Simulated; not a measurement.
# Ba on the Mg site in MgF₂: how the atoms around it move

Ba on the Mg site in MgF₂, a crystal with space group P4₂/mnm: charge state +1, in a supercell of 72 atoms whose total spin moment was set to 1 μB. The atoms were relaxed with PBEsol.

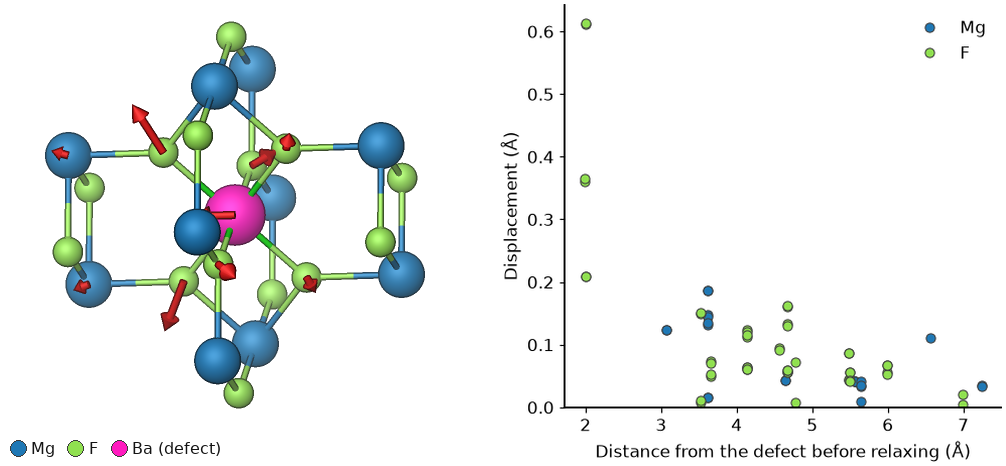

Left: the surroundings of the defect before relaxing, with arrows 2 times as long as the displacements. Right: how far each other atom moves.

The nearest neighbours of the Ba atom are six F. Their distance from it grows from 2.00 to 2.41 Å on average. They don't all do so alike: afterwards they lie between 2.36 and 2.50 Å away. Ba itself leaves the site's centre by 0.45 Å. The largest displacement of another atom is 0.61 Å; beyond 4.6 Å, half the shortest distance between a defect and its periodic image, no atom moves by more than 0.17 Å.

Measured cost: 11 min on 4 threads of Arm Neoverse V2, shared host (relaxation of atoms, PBEsol, spin-polarised, BaMg23F48, 72 atoms, charge +1, k-mesh 1×1×1, cutoff 420 eV).
